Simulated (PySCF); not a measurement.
# ethanethiol (C2H6S): NMR shifts and electronic excitations at several levels of theory, part 3 of 3

PySCF 2.14.0. Atoms count from 0. The steps go on from the part before.

### Step 13. Excited states and response: BHandHLYP/def2-SVPD

What the job is given:

```
{"job": {"kind": "uv", "xc": "BHandHLYP", "basis": "def2-SVPD", "ip": true}, "charge": 0, "multiplicity": 1}
C     -0.810761     0.525192     0.098629
C      0.116487    -0.657634    -0.099145
S      1.715806    -0.505573     0.758939
H     -1.776680     0.351699    -0.402791
H     -0.376531     1.446172    -0.321133
H     -0.999958     0.703116     1.167495
H     -0.323020    -1.575973     0.320742
H      0.297213    -0.856344    -1.166758
H      2.157667     0.569875     0.070814
```

With the program's defaults for keys left out, this is: TDDFT BHandHLYP/def2-SVPD, vertical, gas phase, core orbitals frozen in the response.

The program printed:

```text
coarse grid: 7520 points
cycle   1  E = -477.7333663588  dE =  6.808e-02  |g| = 2.122e-01  |ddm| = 3.184e+00
cycle   2  E = -477.7454389390  dE = -1.207e-02  |g| = 1.265e-01  |ddm| = 5.596e-01
cycle   3  E = -477.7498340261  dE = -4.395e-03  |g| = 2.285e-02  |ddm| = 2.240e-01
cycle   4  E = -477.7499888962  dE = -1.549e-04  |g| = 7.333e-03  |ddm| = 4.084e-02
cycle   5  E = -477.7500028964  dE = -1.400e-05  |g| = 1.882e-03  |ddm| = 1.349e-02
cycle   6  E = -477.7500040154  dE = -1.119e-06  |g| = 5.190e-04  |ddm| = 3.476e-03
final grid: 66400 points
cycle   7  E = -477.7828447753  dE = -8.109e-06  |g| = 2.008e-03  |ddm| = 3.158e-02
cycle   8  E = -477.7828449196  dE = -1.443e-07  |g| = 1.889e-03  |ddm| = 5.967e-03
cycle   9  E = -477.7828458699  dE = -9.503e-07  |g| = 1.165e-04  |ddm| = 2.288e-03
cycle  10  E = -477.7828458738  dE = -3.851e-09  |g| = 6.682e-05  |ddm| = 2.993e-04
cycle  11  E = -477.7828458750  dE = -1.228e-09  |g| = 7.835e-06  |ddm| = 1.142e-04
cycle  12  E = -477.7828458750  dE = -2.785e-11  |g| = 2.934e-06  |ddm| = 2.086e-05
converged SCF energy = -477.7828458750

Static polarisability (au): isotropic 47.796, principal 42.605 44.946 55.835

Singlet excitations
state   eV       nm        f      main configurations
  1   5.6145    220.8   0.00705   H->L 0.73, H->L+4 0.08
  2   6.4148    193.3   0.03248   H->L+1 0.84
  3   7.3273    169.2   0.02848   H->L+2 0.48, H->L+3 0.20, H->L+4 0.12
  4   7.5765    163.6   0.03438   H->L+4 0.52, H->L+3 0.25, H->L 0.08
  5   7.7711    159.5   0.00729   H->L+3 0.49, H->L+2 0.29, H->L+4 0.15
  6   8.4081    147.5   0.02064   H-1->L 0.75
  7   8.6339    143.6   0.05547   H->L+7 0.48, H->L+5 0.29, H-1->L 0.08
  8   8.7968    140.9   0.06535   H->L+6 0.50, H->L+5 0.20, H->L+7 0.09
  9   8.9954    137.8   0.07020   H->L+8 0.36, H-1->L+1 0.29
 10   9.0445    137.1   0.13777   H-1->L+1 0.34, H->L+5 0.27, H->L+6 0.20

Triplet excitations (Tamm-Dancoff, eV): 5.1667 5.9163 7.1142 7.2629
Vertical ionisation energy (delta-SCF) = 9.1607 eV
```

It took 9.5 s on 1 thread, shared host.

In short: HOMO -7.94 eV, LUMO 0.83 eV; lowest singlet 5.61 eV.

### Step 14. TDDFT and polarisability: CAM-B3LYP/def2-SVPD

Same as in step 13 but for these lines:

```diff
@@ -1,2 +1,2 @@
-{"job": {"kind": "uv", "xc": "BHandHLYP", "basis": "def2-SVPD", "ip": true}, "charge": 0, "multiplicity": 1}
+{"job": {"kind": "uv", "xc": "CAM-B3LYP", "basis": "def2-SVPD", "ip": true}, "charge": 0, "multiplicity": 1}
 C     -0.810761     0.525192     0.098629
```

With the program's defaults for keys left out, this is: TDDFT CAM-B3LYP/def2-SVPD, vertical, gas phase, core orbitals frozen in the response.

The program printed:

```text
coarse grid: 7520 points
cycle   1  E = -477.7295422633  dE =  6.104e-02  |g| = 2.128e-01  |ddm| = 3.281e+00
cycle   2  E = -477.7399145801  dE = -1.037e-02  |g| = 1.487e-01  |ddm| = 5.669e-01
cycle   3  E = -477.7458399943  dE = -5.925e-03  |g| = 1.823e-02  |ddm| = 2.411e-01
cycle   4  E = -477.7459360817  dE = -9.609e-05  |g| = 8.145e-03  |ddm| = 3.890e-02
cycle   5  E = -477.7459537584  dE = -1.768e-05  |g| = 2.053e-03  |ddm| = 1.572e-02
cycle   6  E = -477.7459551201  dE = -1.362e-06  |g| = 6.268e-04  |ddm| = 3.971e-03
final grid: 66400 points
cycle   7  E = -477.7980093154  dE = -1.341e-05  |g| = 2.572e-03  |ddm| = 3.041e-02
cycle   8  E = -477.7980093581  dE = -4.269e-08  |g| = 2.577e-03  |ddm| = 7.185e-03
cycle   9  E = -477.7980110847  dE = -1.727e-06  |g| = 1.387e-04  |ddm| = 3.015e-03
cycle  10  E = -477.7980110897  dE = -4.956e-09  |g| = 8.849e-05  |ddm| = 3.537e-04
cycle  11  E = -477.7980110918  dE = -2.061e-09  |g| = 1.033e-05  |ddm| = 1.427e-04
cycle  12  E = -477.7980110918  dE = -4.547e-11  |g| = 3.572e-06  |ddm| = 2.580e-05
converged SCF energy = -477.7980110918

Static polarisability (au): isotropic 48.622, principal 43.383 45.804 56.678

Singlet excitations
state   eV       nm        f      main configurations
  1   5.4706    226.6   0.00763   H->L 0.76
  2   6.2207    199.3   0.03184   H->L+1 0.85
  3   7.1395    173.7   0.02295   H->L+2 0.65, H->L+3 0.11
  4   7.3990    167.6   0.03549   H->L+4 0.62, H->L+3 0.11, H->L+2 0.10
  5   7.6259    162.6   0.00773   H->L+3 0.67, H->L+2 0.12, H->L+4 0.11
  6   8.1846    151.5   0.01890   H-1->L 0.81
  7   8.4476    146.8   0.05476   H->L+7 0.61, H->L+5 0.22
  8   8.6289    143.7   0.05930   H->L+6 0.52, H->L+5 0.27
  9   8.7631    141.5   0.10677   H-1->L+1 0.55, H->L+8 0.23
 10   8.8545    140.0   0.08917   H->L+5 0.26, H-1->L+1 0.20, H->L+6 0.15

Triplet excitations (Tamm-Dancoff, eV): 5.0529 5.7505 6.9693 7.1720
Vertical ionisation energy (delta-SCF) = 9.3129 eV
```

It took 12 s on 1 thread, shared host.

In short: HOMO -8.19 eV, LUMO 0.98 eV; lowest singlet 5.47 eV.

### Step 15. Run by run: NMR shifts

Shifts (ppm), means over like atoms, with basis size and wall time:

```csv
run,C1,C0,H6,H3,H8,S2,functions,time
PBE0/cc-pVDZ,26.0,22.6,2.24,1.17,1.01,-66,76,3.6 s
PBE0/cc-pVTZ,25.8,22.7,2.39,1.25,1.32,-60,178,12 s
PBE0/aug-cc-pVDZ,26.8,22.3,2.51,1.35,1.27,-58,127,6.4 s
PBE0/IGLO-III,26.1,23.4,2.42,1.25,1.39,-42,174,10 s
PBE0/pcSseg-0,23.5,23.1,2.10,1.31,0.84,-95,43,2 s
measured,19.1,19.7,2.44,1.31,–,–,–,–
```

Measured: solution, not stated per compound (mostly CDCl3 or CCl4); Pretsch, Buehlmann, Badertscher, Structure Determination of Organic Compounds, 4th ed. (2009).

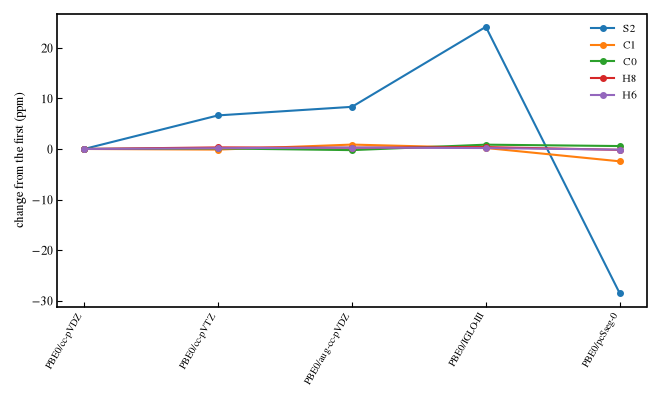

How five of the tabulated atoms move from run to run.

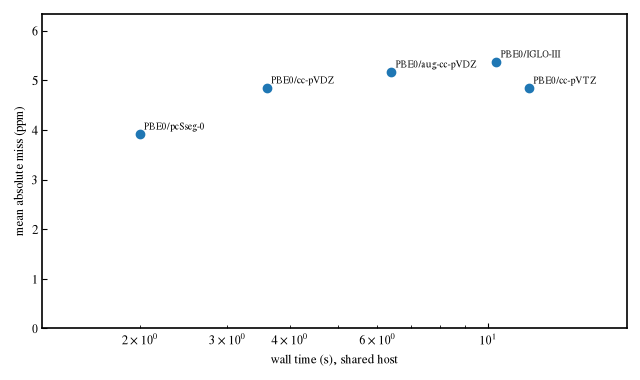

Cost against miss for the 2 measured 13C shifts.

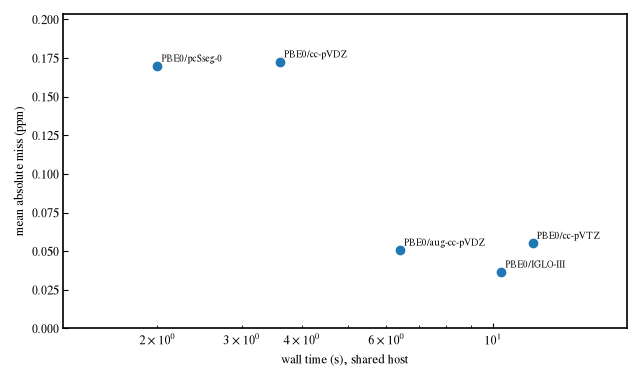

Cost against miss for the 2 measured 1H shifts.

### Step 16. Side by side: electronic excitations

Excitations and ground-state properties, with basis size and wall time:

```csv
run,lowest singlet (eV),brightest (eV),f,gap (eV),α (Å³),μ (D),functions,time
HF/def2-SVPD,5.96,9.67,0.260,12.15,6.88,1.82,115,2.1 s
LDA/def2-SVPD,5.09,7.93,0.050,4.97,7.61,1.73,115,9.1 s
PBE/def2-SVPD,5.11,8.09,0.066,5.01,7.51,1.70,115,13 s
B3LYP/def2-SVPD,5.32,8.47,0.097,6.54,7.33,1.68,115,9.7 s
PBE0/def2-SVPD,5.48,8.70,0.116,7.05,7.24,1.74,115,9.8 s
BHandHLYP/def2-SVPD,5.61,9.04,0.138,8.77,7.08,1.73,115,9.5 s
CAM-B3LYP/def2-SVPD,5.47,8.76,0.107,9.17,7.21,1.71,115,12 s
```

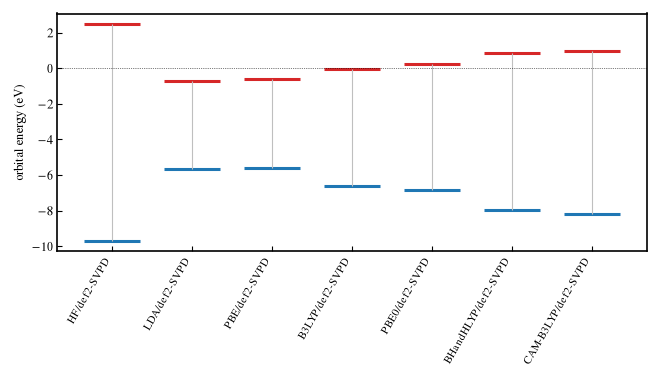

HOMO (blue) and LUMO (red) run by run.

Measured dipole: 1.58 D (gas; NIST CCCBDB Release 22 (SRD 101), experimental dipoles).

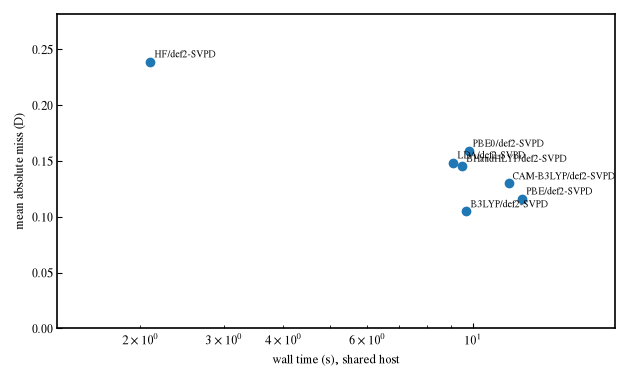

Cost against miss for the measured dipole.

Measured polarisability: 7.38 Å³ (gas; NIST CCCBDB Release 22 (SRD 101), experimental polarizabilities).

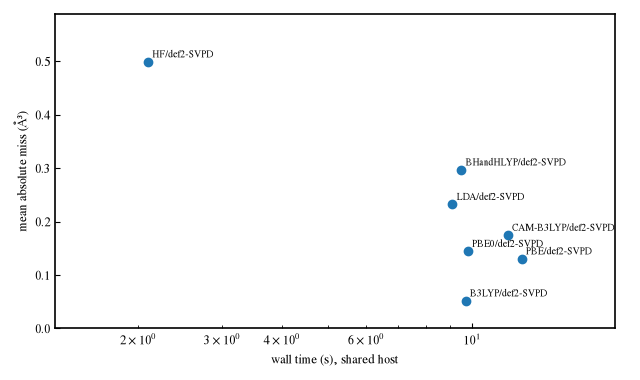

Cost against miss for the measured polarisability.

### Step 17. What came out

What follows sums up all 3 parts.

```
                                                             quantity                                                                   value
                                                          point group                                                                      C1
                                 rotational constants (main isotopes)                                                   28.95, 5.27, 4.84 GHz
                                13C shifts against TMS (PBE0/cc-pVDZ)                                                          26.0, 22.6 ppm
1H shifts against TMS (PBE0/cc-pVDZ, means over atoms taken as alike)                                                    2.24, 1.17, 1.01 ppm
                                33S shifts against CS2 (PBE0/cc-pVDZ)                                                                 -66 ppm
                             measured, and computed on the same scale  C1 δ 19.1, 26.0; C0 δ 19.7, 22.6; H6 δ 2.44, 2.24; H3 δ 1.31, 1.17 ppm
                                        lowest singlet (HF/def2-SVPD)                                             5.96 eV (208 nm), f = 0.005
                             brightest single state of those computed                                             state 9, 9.67 eV, f = 0.260
                                                       lowest triplet                                                                 5.36 eV
                                    vertical ionisation energy (ΔSCF)                                                                 8.23 eV
                                             range of the shift of S2                                                          -95 to -42 ppm
                                          range of the lowest singlet                                                         5.09 to 5.96 eV
```

**Reading.** Single values in the summary come from the first run of each kind that ended normally (PBE0/cc-pVDZ; HF/def2-SVPD), which need not be the best level. Over 3 steps the energy fell by 0.037 eV; of the close pairs, S2–H8 changed most, 1.341 to 1.351 Å. No frequency check was run at this level, so the end point may be a saddle. At PBE0/cc-pVDZ: Shielding is most anisotropic at S2 (span 324 ppm, paramagnetic term -440 ppm). 2 measured 1H shifts can be compared: mean absolute error 0.17 ppm, mean signed error -0.17 ppm. Vibration, temperature and solvent are missing from the calculation, and it holds one conformer, so part of the miss against the measured shifts is not the functional's. The lowest singlet, at 5.96 eV, is HOMO→LUMO 0.34, HOMO→LUMO+4 0.19 and is weak; of the 10 states computed, the strongest absorption comes from states 8 to 9 together at 9.67 eV. The lowest triplet lies 0.60 eV below the lowest singlet (triplets in Tamm-Dancoff, singlets in full TDDFT). At HF/def2-SVPD, the highest states lie near or above the ionisation energy, where they hang on the basis. ΔSCF puts the ionisation energy at 8.23 eV, 1.46 eV below −ε(HOMO). Across the 5 runs the shift of S2 moves most, between -95 (PBE0/pcSseg-0) and -42 ppm (PBE0/IGLO-III). For the 2 measured 13C shifts, PBE0/pcSseg-0 misses least (3.9 ppm, 2 s) and PBE0/IGLO-III most (5.4 ppm, 10 s). The lowest singlet runs from 5.09 eV (LDA/def2-SVPD) to 5.96 eV (HF/def2-SVPD), while the orbital gap spans 4.97 to 12.15 eV: the excitation energy moves far less from run to run than the orbital gap does. The lowest state need not be the same one in every run. The runs solved for a few states only, so the brightest column depends on that window. For the measured dipole, B3LYP/def2-SVPD misses least (0.10 D, 9.7 s) and HF/def2-SVPD most (0.24 D, 2.1 s). One molecule ranks no method: errors cancel, and vibration and temperature are missing from all runs.
